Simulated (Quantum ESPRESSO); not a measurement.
# Monolayer T-PbI2, strain +3 %: surface electronic structure, part 3 of 3

Wanted: the bands by layer, the work function or ionisation potential, and valence spectra of monolayer T-PbI2, strain +3 %. Spin–orbit coupling is left out of the bands unless a step names it.

Quantum ESPRESSO 7.5; DFT, PBEsol, plane waves, ultrasoft GBRV pseudopotentials, scalar-relativistic.

So far, gap on the k-mesh (eV): step 2 (relaxing the atoms) 2.30.

## 5. Bands by layer

The bands are solved at chosen points on the fixed potential, and their plane-wave coefficients give each state's share by layer.

Input file bands.in:

```
&control
  calculation = 'bands'
  prefix = 'pes'
  outdir = './tmp'
  pseudo_dir = './pp'
  verbosity = 'high'
/
&system
  ibrav = 0
  nat = 3
  ntyp = 2
  ecutwfc = 40.0
  ecutrho = 200.0
  occupations = 'smearing'
  nbnd = 23
  smearing = 'fd'
  degauss = 0.00147
/
&electrons
  conv_thr = 1.8e-08
  mixing_beta = 0.3
  electron_maxstep = 120
  mixing_mode = 'local-TF'
  diago_full_acc = .true.
/
ATOMIC_SPECIES
I 126.9045 i_pbesol_v1.uspp.F.UPF
Pb 207.2000 pb_pbesol_v1.uspp.F.UPF
CELL_PARAMETERS angstrom
 4.691650200 0.000000000 0.000000000
 -2.345825100 4.063086370 0.000000000
 0.000000000 0.000000000 18.697811840
ATOMIC_POSITIONS crystal
I 0.333333330 0.666666670 0.593932770
Pb 0.000000000 0.000000000 0.500000000
I 0.666666670 0.333333330 0.406067230
K_POINTS crystal
48
 0.33333333 0.33333333 0.00000000 1
 0.31666667 0.31666667 0.00000000 1
 0.30000000 0.30000000 0.00000000 1
 0.28333333 0.28333333 0.00000000 1
 0.26666667 0.26666667 0.00000000 1
 0.25000000 0.25000000 0.00000000 1
 ! [... 40 more points ...]
 0.36666667 0.26666667 0.00000000 1
 0.35000000 0.30000000 0.00000000 1
```

Run with:

```bash
$ OMP_NUM_THREADS=1 mpirun -n 4 pw.x -nk 4 -in bands.in > bands.out
```

Log:

```text
[banner, memory and clock lines left out]
Program PWSCF v.7.5 starts

          URL

     Atomic positions and unit cell read from directory:
     ./tmp/pes.save/

     Message from routine setup:
     using ibrav=0 with symmetry is DISCOURAGED, use correct ibrav instead

     G-vector sticks info

     bravais-lattice index     =            0
     lattice parameter (alat)  =       8.8659  a.u.
     unit-cell volume          =    2405.2990 (a.u.)^3
     number of atoms/cell      =            3
     number of atomic types    =            2
     number of electrons       =        28.00
     number of Kohn-Sham states=           23
     kinetic-energy cutoff     =      40.0000  Ry
     charge density cutoff     =     200.0000  Ry
     Exchange-correlation= SLA  PW   PSX  PSC
                           (   1   4  10   8   0   0   0)

     celldm(1)=   8.865934  celldm(2)=   0.000000  celldm(3)=   0.000000
     celldm(4)=   0.000000  celldm(5)=   0.000000  celldm(6)=   0.000000

     crystal axes: (cart. coord. in units of alat)
               a(1) = (   1.000000   0.000000   0.000000 )
               a(2) = (  -0.500000   0.866025   0.000000 )
               a(3) = (   0.000000   0.000000   3.985338 )

     reciprocal axes: (cart. coord. in units 2 pi/alat)
               b(1) = (  1.000000  0.577351 -0.000000 )
               b(2) = (  0.000000  1.154701  0.000000 )
               b(3) = (  0.000000 -0.000000  0.250920 )

     PseudoPot. # 1 for I  read from file:
     ./pp/i_pbesol_v1.uspp.F.UPF
     Pseudo is Ultrasoft + core correction, Zval =  7.0
     Generated by new atomic code, or converted to UPF format
     Using radial grid of  893 points,  6 beta functions with:
                l(1) =   0
                l(2) =   0
                l(3) =   1
                l(4) =   1
                l(5) =   2
                l(6) =   2
     Q(r) pseudized with  8 coefficients,  rinner =    1.500   1.500   1.500
                                                       1.500   1.500

     PseudoPot. # 2 for Pb read from file:
     ./pp/pb_pbesol_v1.uspp.F.UPF
     Pseudo is Ultrasoft + core correction, Zval = 14.0
     Generated by new atomic code, or converted to UPF format
     Using radial grid of  899 points,  6 beta functions with:
                l(1) =   0
                l(2) =   0
                l(3) =   1
                l(4) =   1
                l(5) =   2
                l(6) =   2
     Q(r) pseudized with  6 coefficients,  rinner =    1.000   1.000   1.000
                                                       1.000   1.000

     atomic species   valence    mass     pseudopotential
     I                 7.00   126.90450     I ( 1.00)
     Pb               14.00   207.20000     Pb( 1.00)

     12 Sym. Ops., with inversion, found

                                    s                        frac. trans.

      isym =  1     identity

 cryst.   s( 1) = (     1          0          0      )
                  (     0          1          0      )
                  (     0          0          1      )

 cart.    s( 1) = (  1.0000000  0.0000000  0.0000000 )
                  (  0.0000000  1.0000000  0.0000000 )
                  (  0.0000000  0.0000000  1.0000000 )

      isym =  2     180 deg rotation - cart. axis [1,0,0]

 cryst.   s( 2) = (     1          0          0      )
                  (    -1         -1          0      )
                  (     0          0         -1      )

 cart.    s( 2) = (  1.0000000  0.0000000  0.0000000 )
                  (  0.0000000 -1.0000000  0.0000000 )
                  (  0.0000000  0.0000000 -1.0000000 )

      isym =  3     120 deg rotation - cryst. axis [0,0,1]

 cryst.   s( 3) = (     0          1          0      )
                  (    -1         -1          0      )
                  (     0          0          1      )

 cart.    s( 3) = ( -0.5000000 -0.8660258  0.0000000 )
[...]
isym =  4     120 deg rotation - cryst. axis [0,0,-1]

 cryst.   s( 4) = (    -1         -1          0      )
[...]
cart.    s( 4) = ( -0.5000000  0.8660258  0.0000000 )
[...]
isym =  5     180 deg rotation - cryst. axis [0,1,0]

 cryst.   s( 5) = (    -1         -1          0      )
[...]
cart.    s( 5) = ( -0.5000000 -0.8660258  0.0000000 )
[...]
isym =  6     180 deg rotation - cryst. axis [1,1,0]

 cryst.   s( 6) = (     0          1          0      )
[...]
cart.    s( 6) = ( -0.5000000  0.8660258  0.0000000 )
[...]
isym =  7     inversion

 cryst.   s( 7) = (    -1          0          0      )
[...]
cart.    s( 7) = ( -1.0000000  0.0000000  0.0000000 )
[...]
isym =  8     inv. 180 deg rotation - cart. axis [1,0,0]

 cryst.   s( 8) = (    -1          0          0      )
[...]
cart.    s( 8) = ( -1.0000000  0.0000000  0.0000000 )
[...]
isym =  9     inv. 120 deg rotation - cryst. axis [0,0,1]

 cryst.   s( 9) = (     0         -1          0      )
[...]
cart.    s( 9) = (  0.5000000  0.8660258  0.0000000 )
[...]
isym = 10     inv. 120 deg rotation - cryst. axis [0,0,-1]

 cryst.   s(10) = (     1          1          0      )
[...]
k(    4) = (   0.2833333   0.4907480   0.0000000), wk =   0.0416667
        k(    5) = (   0.2666667   0.4618804   0.0000000), wk =   0.0416667
        k(    6) = (   0.2500000   0.4330129   0.0000000), wk =   0.0416667
        k(    7) = (   0.2333333   0.4041454   0.0000000), wk =   0.0416667
        k(    8) = (   0.2166667   0.3752779   0.0000000), wk =   0.0416667
        k(    9) = (   0.2000000   0.3464103   0.0000000), wk =   0.0416667
        k(   10) = (   0.1833333   0.3175428   0.0000000), wk =   0.0416667
[...]
cryst. coord.
[...]
k(   44) = (   0.4166667   0.1666667   0.0000000), wk =   0.0416667
        k(   45) = (   0.4000000   0.2000000   0.0000000), wk =   0.0416667
        k(   46) = (   0.3833333   0.2333333   0.0000000), wk =   0.0416667
        k(   47) = (   0.3666667   0.2666667   0.0000000), wk =   0.0416667
        k(   48) = (   0.3500000   0.3000000   0.0000000), wk =   0.0416667

     Dense  grid:   114735 G-vectors     FFT dimensions: (  40,  40, 160)

     Smooth grid:    82193 G-vectors     FFT dimensions: (  36,  36, 144)

     Dynamical RAM for                 wfc:       3.61 MB

     Dynamical RAM for     wfc (w. buffer):       3.61 MB

     Dynamical RAM for           str. fact:       3.50 MB

     Dynamical RAM for           local pot:       0.00 MB

     Dynamical RAM for          nlocal pot:       8.47 MB

     Dynamical RAM for                qrad:       2.27 MB

     Dynamical RAM for          rho,v,vnew:      11.11 MB

     Dynamical RAM for           G-vectors:       7.19 MB

     Dynamical RAM for          h,s,v(r/c):       0.10 MB

     Dynamical RAM for          <psi|beta>:       0.02 MB

     Dynamical RAM for                 psi:       7.21 MB

     Dynamical RAM for                hpsi:       7.21 MB

     Dynamical RAM for                spsi:       7.21 MB

     Dynamical RAM for      wfcinit/wfcrot:       7.23 MB

     Dynamical RAM for           addusdens:      83.59 MB

     Check: negative core charge=   -0.000004

     The potential is recalculated from file :
     ./tmp/pes.save/charge-density

     negative rho (up, down):  1.770E-02 0.000E+00
     Starting wfcs are   17 randomized atomic wfcs +    6 random wfcs

     Band Structure Calculation
     Davidson diagonalization with overlap

     Computing kpt #:     1  of    12 on this pool

     Computing kpt #:     2  of    12 on this pool

     Computing kpt #:     3  of    12 on this pool

     Computing kpt #:     4  of    12 on this pool

     Computing kpt #:     5  of    12 on this pool

     Computing kpt #:     6  of    12 on this pool

     Computing kpt #:     7  of    12 on this pool

     Computing kpt #:     8  of    12 on this pool

     Computing kpt #:     9  of    12 on this pool

     Computing kpt #:    10  of    12 on this pool
     c_bands:  1 eigenvalues not converged

     Computing kpt #:    11  of    12 on this pool

     Computing kpt #:    12  of    12 on this pool

     ethr =  6.43E-11,  avg # of iterations =108.8

     End of band structure calculation

          k = 0.3333 0.5774 0.0000 ( 10311 PWs)   bands (ev):

   -18.7586 -18.7586 -18.7235 -18.7121 -18.7121 -14.0369 -14.0369 -10.2119
    -5.3650  -5.3650  -5.0151  -3.6890  -3.6890  -2.9586   1.2723   1.2723
     1.5929   4.0417   4.3850   4.3850   4.8928   5.4527   5.4527

          k = 0.3167 0.5485 0.0000 ( 10317 PWs)   bands (ev):

   -18.7611 -18.7559 -18.7236 -18.7131 -18.7110 -14.0561 -14.0214 -10.2083
    -5.3713  -5.3648  -4.9907  -3.7215  -3.6579  -2.9613   1.2247   1.3040
     1.5862   4.0071   4.2717   4.4910   4.8867   5.4422   5.5162

          k = 0.3000 0.5196 0.0000 ( 10311 PWs)   bands (ev):

   -18.7632 -18.7534 -18.7238 -18.7140 -18.7100 -14.0808 -14.0083 -10.1966
    -5.3941  -5.3486  -4.9287  -3.7577  -3.6266  -2.9672   1.1589   1.3267
     1.5638   3.9523   4.1366   4.5403   4.8632   5.4612   5.4669

          k = 0.2833 0.4907 0.0000 ( 10313 PWs)   bands (ev):

   -18.7648 -18.7510 -18.7242 -18.7149 -18.7091 -14.1112 -13.9982 -10.1759
    -5.4150  -5.3185  -4.8459  -3.7944  -3.5972  -2.9739   1.0830   1.3351
     1.5281   3.9050   3.9917   4.5153   4.8071   5.2823   5.5070

          k = 0.2667 0.4619 0.0000 ( 10325 PWs)   bands (ev):

   -18.7659 -18.7488 -18.7246 -18.7157 -18.7084 -14.1469 -13.9916 -10.1459
    -5.4234  -5.2769  -4.7523  -3.8278  -3.5718  -2.9800   1.0009   1.3249
     1.4846   3.8491   3.8726   4.4411   4.7087   5.1189   5.5607

          k = 0.2500 0.4330 0.0000 ( 10305 PWs)   bands (ev):

[...]
1.4384   3.7169   3.8560   4.3378   4.5750   4.9848   5.6180

          k = 0.2333 0.4041 0.0000 ( 10333 PWs)   bands (ev):

[...]
1.3929   3.6006   3.8514   4.2210   4.4205   4.8797   5.6427

          k = 0.2167 0.3753 0.0000 ( 10311 PWs)   bands (ev):

[...]
1.3489   3.5032   3.8417   4.1166   4.2588   4.7937   5.5484

          k = 0.2000 0.3464 0.0000 ( 10283 PWs)   bands (ev):

[...]
1.3044   3.4263   3.7854   4.0728   4.1005   4.7129   5.4513

          k = 0.1833 0.3175 0.0000 ( 10255 PWs)   bands (ev):

[...]
1.2547   3.3689   3.6748   3.9560   4.0999   4.6263   5.3368

[...]
k = 0.4167 0.4330 0.0000 ( 10285 PWs)   bands (ev):

[...]
1.6532   3.2570   4.6321   4.7239   4.9739   5.2092   5.4830

          k = 0.4000 0.4619 0.0000 ( 10293 PWs)   bands (ev):

[...]
1.6324   3.4144   4.5662   4.7000   4.8958   5.3029   5.5082

          k = 0.3833 0.4907 0.0000 ( 10299 PWs)   bands (ev):

[...]
-5.4892  -5.2603  -4.8483  -3.7515  -3.6273  -3.0088   1.1498   1.1868
     1.6107   3.5961   4.4836   4.6349   4.8689   5.3761   5.5573

          k = 0.3667 0.5196 0.0000 ( 10313 PWs)   bands (ev):

   -18.7640 -18.7528 -18.7239 -18.7140 -18.7099 -14.0725 -14.0134 -10.2004
    -5.4351  -5.3130  -4.9286  -3.7389  -3.6416  -2.9780   1.2075   1.2466
     1.5944   3.7924   4.3984   4.5550   4.8748   5.4165   5.5870

          k = 0.3500 0.5485 0.0000 ( 10307 PWs)   bands (ev):

   -18.7613 -18.7558 -18.7236 -18.7131 -18.7110 -14.0542 -14.0229 -10.2088
    -5.3889  -5.3480  -4.9906  -3.7169  -3.6620  -2.9627   1.2380   1.2862
     1.5904   3.9703   4.3416   4.4752   4.8873   5.4321   5.5186

     XML data file, pseudopotentials, collected wavefunctions

                                        0.00s GPU  (    1347 calls)
```

The job ended after 1.9 min (4 MPI ranks of Intel Xeon at 2.70GHz, shared host).

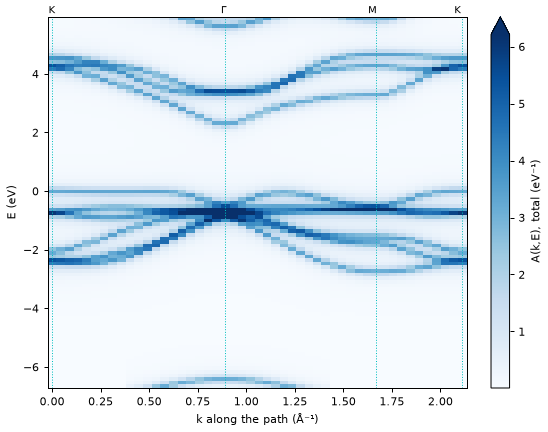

A(k,E), total over k along the path and E. Zero: valence-band maximum.

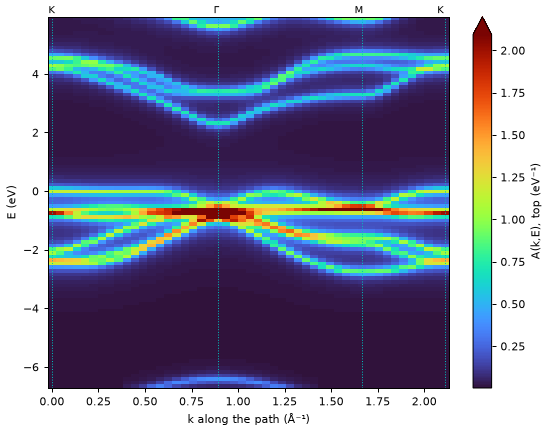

A(k,E), top over k along the path and E. Zero: valence-band maximum.

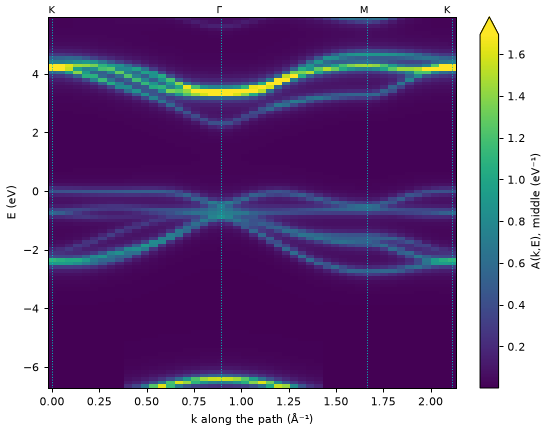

A(k,E), middle over k along the path and E. Zero: valence-band maximum.

Peaks of A(k,E) at the labelled points: for each region the eleven nearest the zero at most, each over 6 % of that point's highest, and the highest may be left out; weight and spread sum the levels within three half widths or 0.3 eV, so near peaks share levels. Peaks of the spectral function, the first 40 of 58 rows:

```
point  weight on  E (eV)  A (1/eV)  weight near the peak  rms spread of levels (eV)
    K      total    -2.4     6.603                     2                          0
    K      total   -2.06     3.713                     1                          0
    K      total   -0.74     6.432                     2                          0
    K      total       0     3.322                     1                          0
    K      total    4.24       6.6                     2                          0
    K      total    4.54     3.762                     1                          0
    K        top    -2.4     1.743                 0.521                          0
    K        top   -2.06     1.228                 0.341                          0
    K        top   -0.74     2.138                 0.665                          0
    K        top       0     1.179                 0.356                          0
    K        top    4.24     1.263                 0.376                          0
    K        top    4.54     0.925                 0.257                          0
    K     middle    -2.4     1.383                 0.433                          0
    K     middle   -0.74     0.577                 0.178                          0
    K     middle       0     0.425                 0.129                          0
    K     middle    4.22     2.531                 0.794                          0
    Γ      total   -6.42     3.181                     1                          0
    Γ      total   -0.88     8.746                     5                      0.113
    Γ      total   -0.66     9.233                     6                      0.157
    Γ      total     2.3     3.266                     1                          0
    Γ      total    3.38     6.414                     2                          0
    Γ      total    5.62     3.443                     1                          0
    Γ        top   -6.42     0.392                 0.123                          0
    Γ        top   -0.88     2.848                 1.684                      0.115
    Γ        top   -0.66     3.155                 1.916                      0.148
    Γ        top     2.3     0.713                 0.219                          0
    Γ        top    3.38     0.884                 0.274                          0
    Γ        top    5.62     0.953                 0.276                          0
    Γ     middle   -6.42      1.58                 0.498                          0
    Γ     middle   -0.88     0.843                 0.406                      0.105
    Γ     middle   -0.46     0.824                 0.319                      0.089
    Γ     middle     2.3     0.415                 0.122                          0
    Γ     middle    3.38      2.82                 0.885                          0
    M      total   -2.76     3.246                     1                          0
    M      total    -1.8     3.764                     2                      0.119
    M      total   -1.56     3.787                     2                      0.119
    M      total   -0.64     7.284                     3                      0.074
    M      total    3.28     3.245                     1                          0
    M      total    4.26     3.423                     1                          0
    M      total    4.66     3.409                     1                          0
```

States with weight above 0.08 nearest the zero at K of the zone, within the window kept, -7.0 to 6.0 eV (levels that the program groups as degenerate share a row):

```
E (eV)  weight, total  weight, top  weight, middle
 -2.41           2.00         0.52            0.43
 -2.06           1.00         0.34            0.04
 -0.73           2.00         0.67            0.18
  0.00           1.00         0.36            0.13
  4.23           2.00         0.38            0.79
  4.55           1.00         0.26            0.09
```

States with weight above 0.08 nearest the zero at Γ of the zone, within the window kept, -7.0 to 6.0 eV (levels that the program groups as degenerate share a row):

```
E (eV)  weight, total  weight, top  weight, middle
 -6.42           1.00         0.12            0.50
 -0.90           2.00         0.66            0.20
 -0.77           1.00         0.29            0.11
 -0.64           2.00         0.73            0.10
 -0.45           1.00         0.23            0.21
  2.30           1.00         0.22            0.12
  3.38           2.00         0.27            0.89
  5.62           1.00         0.28            0.04
```

States with weight above 0.08 nearest the zero at M of the zone, within the window kept, -7.0 to 6.0 eV (levels that the program groups as degenerate share a row):

```
E (eV)  weight, total  weight, top  weight, middle
 -2.75           1.00         0.28            0.17
 -1.80           1.00         0.28            0.16
 -1.56           1.00         0.29            0.16
 -0.66           1.00         0.30            0.12
 -0.64           1.00         0.39            0.02
 -0.49           1.00         0.33            0.15
  3.28           1.00         0.22            0.17
  4.26           1.00         0.18            0.45
  4.66           1.00         0.24            0.25
  5.85           1.00         0.29            0.19
```

## 6. Outcome

* ionisation potential: 6.46 eV
* electron affinity (Kohn–Sham): 4.15 eV

**Reading.** The valence top of monolayer T-PbI2, strain +3 % lies 6.46 eV below the vacuum and the lowest empty level 4.15 eV. The gap on the path is indirect, from K to Γ. The strain counts from the parent's lattice, not from this functional's own. Spin–orbit coupling is left out, which matters for the heavy atoms here. The affinity uses the Kohn–Sham gap, which is too small, so the true affinity is lower and the true ionisation potential usually higher.

[Logs are printed without paths, hosts, clocks, repeated set-up lines and the standing remarks that a program may print on its own settings, such as how far it seeks lower states.]

[Hosts, paths, dates, database ids (printed as entryN), source tags and the programs' standing remarks are cut or masked in the printed files.]

[Maps of the electrostatic potential energy from the unnamed code leave out the sawtooth potential of an applied field or a dipole correction, so their vacuum need not be flat; work functions include it.]
